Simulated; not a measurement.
## PbO2, mode at q = (0.25, -0.5, -0.25) of 189.0i cm⁻¹, pattern of space group no. 142: energy from the parent against largest atomic shift, fitted and tested on a withheld row

The database entry behind the starting cell lists a pressure of 16.0 GPa, so it need not match the best structure at ambient conditions.

System: PbO2, mode at q = (0.25, -0.5, -0.25) of 189.0i cm⁻¹, pattern of space group no. 142, 4 Pb and 8 O in the cell. Cell as run: a = 5.329, b = 5.329, c = 6.527 Å, angles 65.9, 65.9, 90.0°, 12 atoms. From the study “What PbO2 (PbO2, Fm-3m) distorts into”.

Method: DFT PBEsol, scalar-relativistic, plane waves, PAW; PAW set soft_1. Settings shared by all rows: cutoff 420 eV, Methfessel-Paxton occupations, smearing width 0.2 eV. Each path keeps the symmetry of its pattern, so a lower phase may lie along a pattern not tried. Spin-orbit coupling is left out, which can matter for the heavy elements here.

Computed values, one withheld:

```csv
largest atomic shift (Å),energy from the parent (meV/atom)
0,0.00
0.04,-1.16
0.08,-4.37
0.14,-10.98
0.22,-16.79
0.32,-7.67
0.45,?
```

**Question.** Fit the rows given and predict the energy from the parent at largest atomic shift = 0.45 Å.

**Law.** Measured from the parent, where it is zero, the energy is expanded in even powers of the amplitude, as for a mode whose two signs are alike. In symbols, E = c2 u² + c4 u⁴ + c6 u⁶, with energy from the parent in meV/atom.

**Fit.** Least squares on 5 rows gives c2 = -735.301, c4 = 9441.02 and c6 = -29217.3.

| largest atomic shift (Å) | computed | fit | computed − fit |
| --- | --- | --- | --- |
| 0.04 | -1.16 | -1.152 | -0.008 |
| 0.08 | -4.37 | -4.327 | -0.043 |
| 0.14 | -10.98 | -11.005 | 0.025 |
| 0.22 | -16.79 | -16.785 | -0.005 |
| 0.32 | -7.67 | -7.670 | 0.000 |

The quadratic term is negative, so the parent is unstable along this mode; the fit's minimum lies at u = 0.226 Å, 16.8 meV/atom down.

**Prediction.** At largest atomic shift = 0.45 Å the law predicts -4.371 meV/atom. The computed value is 47.43 meV/atom, 51.801 above the prediction (1185.0 % of it). The row lies beyond the fitted rows, so this is an extrapolation. The miss is 2300 times the rms residual of the fit, 0.023.

So the prediction fails: the law follows the fitted rows but not this one.

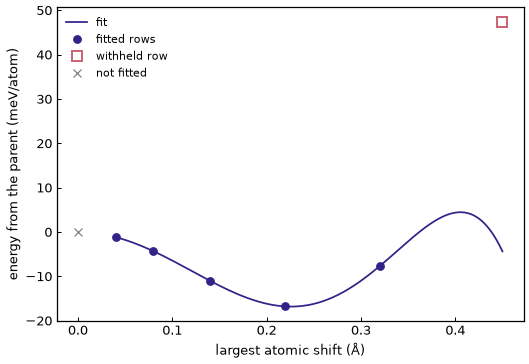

The rows, the fitted law and the withheld row.

Measured cost of this study's runs, whether or not they are used above (PBEsol, PbO2, cutoff 420 eV), all on 4 threads of Arm Neoverse V1, shared host:

| run | atoms | k-mesh | q-mesh | runs | wall time |
| --- | --- | --- | --- | --- | --- |
| SCF | 3 | 6×6×6 | – | 1 | 0.43 s |
| cell relaxation | 3 | 6×6×6 | – | 1 | 2 s |
| cell relaxation | 3 | 14×14×14 | – | 1 | 3.7 s |
| cell relaxation | 3 | 16×16×16 | – | 1 | 5.2 s |
| DFPT phonons | 3 | 16×16×16 | – | 1 | 20 s |
| DFPT phonons | 3 | 16×16×16 | 4×4×4 | 3 | 11 to 13 min each |
| SCF | 3 | 16×16×16 | – | 2 | 1.7 to 1.8 s each |
| SCF | 6 | 10×10×8 | – | 7 | 4.2 to 4.6 s each |
| cell relaxation | 6 | 10×10×8 | – | 1 | 48 s |
| cell relaxation | 6 | 10×10×6 | – | 1 | 14 s |
| DFPT phonons | 6 | 10×10×6 | – | 1 | 67 s |
| SCF | 12 | 8×8×8 | – | 7 | 13 s each |

[Logs are printed without paths, hosts, clocks, repeated set-up lines and the standing remarks that a program may print on its own settings, such as how far it seeks lower states.]

[Hosts, paths, dates, database ids (printed as entryN), source tags and the programs' standing remarks are cut or masked in the printed files.]
